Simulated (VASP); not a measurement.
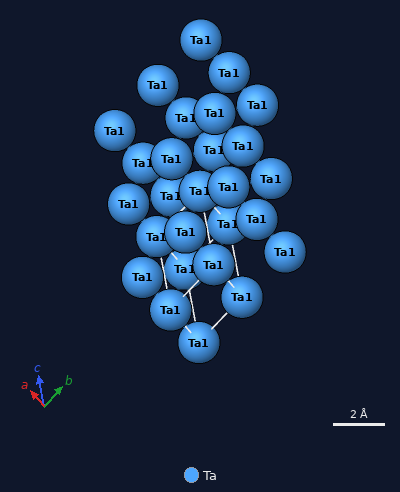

The structure as given in the input (spheres-only view of the reduced cell, repeated 2 × 2 × 2, seen at an oblique angle; atoms are numbered from 1 in the order of the input).

**Run report: Ta, single-point calculation**

System: Ta (P-1, 1 atom in the cell).
Method: Kohn-Sham DFT of a periodic cell, PBE, VASP PAW PBE potentials, recommended, no spin polarisation (VASP 6.6.1).

The structure derives from an entry of the Crystallography Open Database. It belongs to a series of runs on one base structure; here: cell strained at random at fixed volume.

INCAR
```
ALGO = Normal ; EDIFF = 1E-7
ENCUT = 520 ; GGA = PE
ISIF = 2 ; ISMEAR = -1
LASPH = T ; LCHARG = F
LREAL = F ; LWAVE = F
NBANDS = 12 ; NELM = 80
PREC = Accurate ; SIGMA = 0.05
```

KPOINTS
```
k-points
0
Gamma
  11 11 11
```

POSCAR
```
Ta
1.0
   -0.0457430000      2.1073480000      2.0997590000
    2.0947660000     -0.0361000000      2.0901150000
    2.0810100000      2.0839490000     -0.0223440000
Ta
1
Direct
    0.0069900000      0.0024350000     -0.0065860000
```

Hardware: 1 thread of Intel Xeon (Sapphire Rapids), 256 GiB of memory available, shared host.

Command:
```bash
cat potpaw_PBE.64/Ta_pv/POTCAR > POTCAR
mpirun -np 1 vasp_std > vasp.out
```

OSZICAR
```
N       E                     dE             d eps       ncg     rms          rms(c)
DAV:   1     0.607773509517E+02    0.60777E+02   -0.60774E+03 16016   0.869E+02
DAV:   2    -0.110542770854E+02   -0.71832E+02   -0.70076E+02 17784   0.243E+02
DAV:   3    -0.120705216092E+02   -0.10162E+01   -0.10081E+01 19496   0.274E+01
DAV:   4    -0.120733400436E+02   -0.28184E-02   -0.28182E-02 17784   0.161E+00
DAV:   5    -0.120733506194E+02   -0.10576E-04   -0.10576E-04 19412   0.927E-02    0.123E+01
DAV:   6    -0.116869181539E+02    0.38643E+00   -0.30526E-01 19256   0.604E+00    0.592E+00
DAV:   7    -0.115684958126E+02    0.11842E+00   -0.34963E-01 18772   0.554E+00    0.379E-01
DAV:   8    -0.115677282003E+02    0.76761E-03   -0.13658E-02 17712   0.907E-01    0.224E-01
DAV:   9    -0.115676007797E+02    0.12742E-03   -0.32933E-04 18756   0.184E-01    0.247E-02
DAV:  10    -0.115675950250E+02    0.57547E-05   -0.96342E-06 18048   0.292E-02    0.676E-03
DAV:  11    -0.115675947473E+02    0.27767E-06   -0.61608E-07 18076   0.795E-03    0.109E-03
DAV:  12    -0.115675944658E+02    0.28149E-06   -0.21433E-08 10200   0.163E-03    0.189E-04
DAV:  13    -0.115675944660E+02   -0.16985E-09   -0.95733E-10  9160   0.356E-04
   1 F= -.11567594E+02 E0= -.11561541E+02  d E =-.121068E-01
```

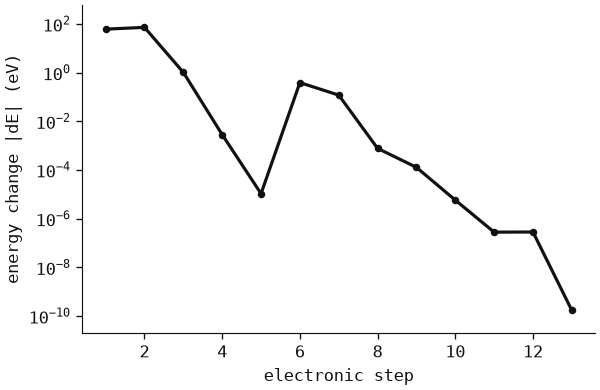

Convergence of the self-consistent field: energy change |dE| against the electronic step. It takes 13 electronic steps. The density is held fixed in the first few steps, and dE rises again when its update begins.

Parts of OUTCAR
```
EDIFF = 1E-7
   ENCUT = 520
   GGA = PE
   ISIF = 2
   ISMEAR = -1
   LASPH = T
   LREAL = F
   NELM = 80
   PREC = Accurate

 ion  position               nearest neighbor table
   1  0.007  0.002  0.993-

  LATTYP: Found a triclinic cell.
 ALAT       =     5.0898396475
 B/A-ratio  =     0.5814288774
 C/A-ratio  =     0.5902912497
 COS(alpha) =     0.0023005623
 COS(beta)  =     0.2906616858
 COS(gamma) =     0.8627381821

  Lattice vectors:

 A1 = (   4.1757760000,   2.0478490000,   2.0677710000)
 A2 = (   2.0947660000,  -0.0361000000,   2.0901150000)
 A3 = (   2.1267530000,  -0.0233990000,  -2.1221030000)

Analysis of symmetry for initial positions (statically):
=====================================================================
 Subroutine PRICEL returns:
 Original cell was already a primitive cell.

 Routine SETGRP: Setting up the symmetry group for a
 triclinic supercell.

 Subroutine GETGRP returns: Found  2 space group operations
 (whereof  1 operations were pure point group operations)
 out of a pool of  2 trial point group operations.

The static configuration has the point symmetry C_1 .
 The point group associated with its full space group is S_2 .

Analysis of symmetry for dynamics (positions and initial velocities):
=====================================================================
 Subroutine PRICEL returns:
 Original cell was already a primitive cell.

 Routine SETGRP: Setting up the symmetry group for a
 triclinic supercell.

 Subroutine GETGRP returns: Found  2 space group operations
 (whereof  1 operations were pure point group operations)
 out of a pool of  2 trial point group operations.

The dynamic configuration has the point symmetry C_1 .
 The point group associated with its full space group is S_2 .

 Subroutine INISYM returns: Found  2 space group operations
 (whereof  1 operations are pure point group operations),
 and found     1 'primitive' translations

----------------------------------------------------------------------------------------

                                     Primitive cell

  volume of cell :      18.7879

  direct lattice vectors                    reciprocal lattice vectors
    -0.045743000  2.107348000  2.099759000    -0.231792604  0.233999839  0.236349990
     2.094766000 -0.036100000  2.090115000     0.235411473 -0.232522381  0.238491180
     2.081010000  2.083949000 -0.022344000     0.238473223  0.239202999 -0.234872421

  length of vectors
     2.975230390  2.959379752  2.945156245     0.405394935  0.407876528  0.411403217

  position of ions in fractional coordinates (direct lattice)
     0.006990000  0.002435000  0.993414000

  ion indices of the primitive-cell ions
   primitive index   ion index
                 1           1

----------------------------------------------------------------------------------------

 KPOINTS: k-points

Automatic generation of k-mesh.
 Grid dimensions read from file:
 generate k-points for:   11   11   11

 Generating k-lattice:

  Cartesian coordinates                     Fractional coordinates (reciprocal lattice)
    -0.021072055  0.021272713  0.021486363     0.090909091  0.000000000 -0.000000000
     0.021401043 -0.021138398  0.021681016     0.000000000  0.090909091 -0.000000000
     0.021679384  0.021745727 -0.021352038     0.000000000  0.000000000  0.090909091

  Length of vectors
     0.036854085  0.037079684  0.037400292

  Shift w.r.t. Gamma in fractional coordinates (k-lattice)
     0.000000000  0.000000000  0.000000000

 Subroutine IBZKPT returns following result:
 ===========================================

 Found    666 irreducible k-points:

 Following reciprocal coordinates:
            Coordinates               Weight
  0.000000  0.000000  0.000000      1.000000
  0.090909  0.000000  0.000000      2.000000
  0.181818  0.000000  0.000000      2.000000
  0.272727 -0.000000  0.000000      2.000000
  0.363636 -0.000000  0.000000      2.000000
  0.454545  0.000000  0.000000      2.000000
  0.000000  0.090909 -0.000000      2.000000
  0.090909  0.090909  0.000000      2.000000
  0.181818  0.090909  0.000000      2.000000
  0.272727  0.090909  0.000000      2.000000
  0.363636  0.090909  0.000000      2.000000
  0.454545  0.090909  0.000000      2.000000
 -0.454545  0.090909 -0.000000      2.000000
 -0.363636  0.090909 -0.000000      2.000000
 -0.272727  0.090909 -0.000000      2.000000
 -0.181818  0.090909 -0.000000      2.000000
 -0.090909  0.090909 -0.000000      2.000000
  0.000000  0.181818 -0.000000      2.000000
  0.090909  0.181818 -0.000000      2.000000
  0.181818  0.181818  0.000000      2.000000
  0.272727  0.181818  0.000000      2.000000
  0.363636  0.181818  0.000000      2.000000
  0.454545  0.181818  0.000000      2.000000
 -0.454545  0.181818  0.000000      2.000000
 -0.363636  0.181818 -0.000000      2.000000
 -0.272727  0.181818 -0.000000      2.000000
 -0.181818  0.181818 -0.000000      2.000000
 -0.090909  0.181818 -0.000000      2.000000
  0.000000  0.272727 -0.000000      2.000000
  0.090909  0.272727 -0.000000      2.000000
  0.181818  0.272727  0.000000      2.000000
  0.272727  0.272727 -0.000000      2.000000
  0.363636  0.272727  0.000000      2.000000
  0.454545  0.272727  0.000000      2.000000
 -0.454545  0.272727 -0.000000      2.000000
 -0.363636  0.272727  0.000000      2.000000
 -0.272727  0.272727 -0.000000      2.000000
 -0.181818  0.272727 -0.000000      2.000000
 -0.090909  0.272727 -0.000000      2.000000
  0.000000  0.363636 -0.000000      2.000000
  0.090909  0.363636  0.000000      2.000000
  0.181818  0.363636  0.000000      2.000000
  0.272727  0.363636  0.000000      2.000000
  0.363636  0.363636  0.000000      2.000000
  0.454545  0.363636  0.000000      2.000000
 -0.454545  0.363636 -0.000000      2.000000
 -0.363636  0.363636 -0.000000      2.000000
 -0.272727  0.363636 -0.000000      2.000000
 -0.181818  0.363636 -0.000000      2.000000
 -0.090909  0.363636 -0.000000      2.000000
 [... further k-points ...]
   k-points           NKPTS =    666   k-points in BZ     NKDIM =    666   number of bands    NBANDS=     12
   number of dos      NEDOS =    301   number of ions     NIONS =      1
   total plane-waves  NPLWV =  13824
   dimension x,y,z NGX =    24 NGY =   24 NGZ =   24
   dimension x,y,z NGXF=    48 NGYF=   48 NGZF=   48
   ions per type =               1
   NGX,Y,Z   is equivalent  to a cutoff of  13.41, 13.48, 13.55 a.u.
   NGXF,Y,Z  is equivalent  to a cutoff of  26.82, 26.96, 27.09 a.u.
 SYSTEM =  unknown system
   PREC   = accura    normal or accurate (medium, high low for compatibility)
   ISTART =      0    job   : 0-new  1-cont  2-samecut
   ICHARG =      2    charge: 1-file 2-atom 10-const
   ISPIN  =      1    spin polarized calculation?
   LNONCOLLINEAR =      F non collinear calculations
   LSORBIT =      F    spin-orbit coupling
   LASPH  =      T    aspherical Exc in radial PAW
   ENCUT  =  520.0 eV  38.22 Ry    6.18 a.u.   5.53  5.50  5.48*2*pi/ulx,y,z
   NELM   =     80;   NELMIN=  2; NELMDL= -5     # of ELM steps
   EDIFF  = 0.1E-06   stopping-criterion for ELM
   LREAL  =      F    real-space projection
   EDIFFG = 0.1E-05   stopping-criterion for IOM
   NSW    =      0    number of steps for IOM
   IBRION =     -1    ionic relax: 0-MD 1-quasi-New 2-CG
   NFREE  =      0    steps in history (QN), initial steepest desc. (CG)
   ISIF   =      2    stress and relaxation
   ISYM   =      2    0-nonsym 1-usesym 2-fastsym
   POTIM  = 0.5000    time-step for ionic-motion
   TEBEG  =    0.0;   TEEND  =   0.0 temperature during run
   PSTRESS=    0.0 pullay stress
   NELECT =      11.0000    total number of electrons
   NUPDOWN=      -1.0000    fix difference up-down
   EMIN   =  10.00;   EMAX   =-10.00  energy-range for DOS
   EFERMI =   0.00;   METHOD = LEGACY
   ISMEAR =    -1;   SIGMA  =   0.05  broadening in eV -4-tet -1-fermi 0-gaus
   EFERMI_NEDOS =   21; number of points for ismear=-14 and -15
   IALGO  =     38    algorithm
   IMIX   =      4    mixing-type and parameters
     AMIX     =   0.40;   BMIX     =  1.00
     AMIX_MAG =   1.60;   BMIX_MAG =  1.00
  volume/ion in A,a.u.               =      18.79       126.79
  Fermi-wavevector in a.u.,A,eV,Ry     =   1.369557  2.588087 25.520246  1.875685
  Thomas-Fermi vector in A             =   2.495421
   LORBIT       =      0    0 simple, 1 ext, 2 COOP (PROOUT), +10 PAW based schemes
   GGA     = PE    functional components
   LHFCALC =     F    Hartree Fock is set to
   AEXX    =    0.0000 exact exchange contribution
   IVDW    =     0    specifies the selected vdW correction
   LEPSILON=     F    determine dielectric tensor
   LRPA    =     F    only Hartree local field effects (RPA)
 non-spin polarized calculation
  energy-cutoff  :      520.00
  volume of cell :       18.79
 maximum number of plane-waves:       531
 NGX is ok and might be reduce to    24
   NGX = 11   NGY = 11   NGZ = 11

 number of electron      11.0000000 magnetization

 Free energy of the ion-electron system (eV)
  ---------------------------------------------------
  ext. energy  EPLUGINS =         0.00000000
  ---------------------------------------------------
  free energy    TOTEN  =       -11.56759447 eV

  energy without entropy =      -11.55548767  energy(sigma->0) =      -11.56154107

 E-fermi :   5.5322     XC(G=0): -12.4062     alpha+bet :-12.7494

 val. band max:        5.5281722315   @ k =  -0.3636   0.0909   0.1818
 cond. band min:       5.5337332507   @ k =  -0.0000  -0.0909   0.3636
 fundamental gap:      0.0055610192
 Fermi energy:         5.5321791475

 k-point     1 :       0.0000    0.0000    0.0000
  band No.  band energies     occupation
      1     -28.1423      2.00000
      2     -28.1158      2.00000
      3     -28.0684      2.00000
      4      -2.6053      2.00000
      5       5.7011      0.06599
      6       5.9179      0.00089
      7       6.2671      0.00000
      8       8.9473      0.00000
      9       9.0053      0.00000
     10      17.9761      0.00000
     11      19.6533      0.00000
     12      22.4502      0.00000

 k-point     2 :       0.0909    0.0000    0.0000
  band No.  band energies     occupation
      1     -28.2211      2.00000
      2     -28.1265      2.00000
      3     -28.0809      2.00000
      4      -2.2867      2.00000
      5       5.4893      1.40397
      6       6.0184      0.00012
      7       6.3931      0.00000
      8       8.8373      0.00000
      9       8.8851      0.00000
     10      18.6202      0.00000
     11      19.6526      0.00000
     12      21.2429      0.00000

 k-point     3 :       0.1818    0.0000    0.0000
  band No.  band energies     occupation
      1     -28.4359      2.00000
      2     -28.1506      2.00000
      3     -28.1102      2.00000
      4      -1.4187      2.00000
      5       4.9949      1.99996
      6       6.2128      0.00000
      7       6.6182      0.00000
      8       8.7715      0.00000
      9       8.8133      0.00000
     10      19.1575      0.00000
     11      19.6559      0.00000
     12      20.4623      0.00000

 k-point     4 :       0.2727   -0.0000    0.0000
  band No.  band energies     occupation
      1     -28.7087      2.00000
      2     -28.1816      2.00000
      3     -28.1474      2.00000
      4      -0.3011      2.00000
      5       4.7067      2.00000
      6       6.1376      0.00001
      7       6.5320      0.00000
      8       9.2369      0.00000
      9       9.3722      0.00000
     10      17.6716      0.00000
     11      19.6534      0.00000
     12      21.2868      0.00000

 k-point     5 :       0.3636   -0.0000    0.0000
  band No.  band energies     occupation
      1     -28.9505      2.00000
      2     -28.2098      2.00000
      3     -28.1811      2.00000
      4       0.5348      2.00000
      5       5.0884      1.99972
      6       5.8543      0.00318
      7       6.2365      0.00000
      8      10.1675      0.00000
      9      10.4029      0.00000
     10      16.4364      0.00000
     11      19.4138      0.00000
     12      19.6793      0.00000

 [... the levels of 34 k-points are left out ...]

 k-point    40 :       0.0000    0.3636   -0.0000
  band No.  band energies     occupation
      1     -28.9553      2.00000
      2     -28.2248      2.00000
      3     -28.1911      2.00000
      4       0.5672      2.00000
      5       5.1421      1.99918
      6       5.7981      0.00975
      7       6.2519      0.00000
      8      10.1201      0.00000
      9      10.4227      0.00000
     10      16.4666      0.00000
     11      19.4734      0.00000
     12      19.6887      0.00000

 [... further k-points ...]

------------------------ aborting loop because EDIFF is reached ----------------------------------------

  FORCE on cell =-STRESS in cart. coord.  units (eV):
  Direction    XX          YY          ZZ          XY          YZ          ZX
  --------------------------------------------------------------------------------------
  -------------------------------------------------------------------------------------
  Total        0.1069504      0.1228634      0.0192229      0.2108018      0.0798322      0.1305324
  in kB        9.1204371     10.4774568      1.6392728     17.9765998      6.8078721     11.1314447
  external PRESSURE =       7.0790556 kB  Pullay stress =       0.0000000 kB

 VOLUME and BASIS-vectors are now :
 -----------------------------------------------------------------------------
  energy-cutoff  :      520.00
  volume of cell :       18.79
      direct lattice vectors                 reciprocal lattice vectors
    -0.045743000  2.107348000  2.099759000    -0.231792604  0.233999839  0.236349990
     2.094766000 -0.036100000  2.090115000     0.235411473 -0.232522381  0.238491180
     2.081010000  2.083949000 -0.022344000     0.238473223  0.239202999 -0.234872421

 POSITION                                       TOTAL-FORCE (eV/Angst)
 -----------------------------------------------------------------------------------
      2.07209      2.08487     -0.00243         0.000000      0.000000      0.000000
 -----------------------------------------------------------------------------------
    total drift:                               -0.000001     -0.000002      0.000002

  FREE ENERGIE OF THE ION-ELECTRON SYSTEM (eV)
  ---------------------------------------------------
  free  energy   TOTEN  =       -11.5675944660 eV

  energy  without entropy=      -11.5554876738  energy(sigma->0) =      -11.56154107
```

CONTCAR
```
Ta
   1.00000000000000
    -0.0457430000000000    2.1073480000000000    2.0997590000000002
     2.0947659999999999   -0.0361000000000000    2.0901149999999999
     2.0810100000000000    2.0839490000000001   -0.0223440000000000
  Ta
     1
Direct
     0.0069900000000018    0.0024349999999984    0.9934140000000014

  0.00000000E+00  0.00000000E+00  0.00000000E+00
```

Results in brief

- outcome: converged
- space group (tolerance 0.01 Å): P-1 (2)
- electrons treated: 11
- free energy: −11.5676 eV
- Fermi energy: 5.532 eV
- gap on the k-point mesh: none (metallic)
- pressure: 0.71 GPa
- largest force (length of the vector): under 0.001 eV/Å
- wall time: 58 s
- peak memory: 0.25 GiB

Notes

Spin–orbit coupling is left out, which matters for Ta.
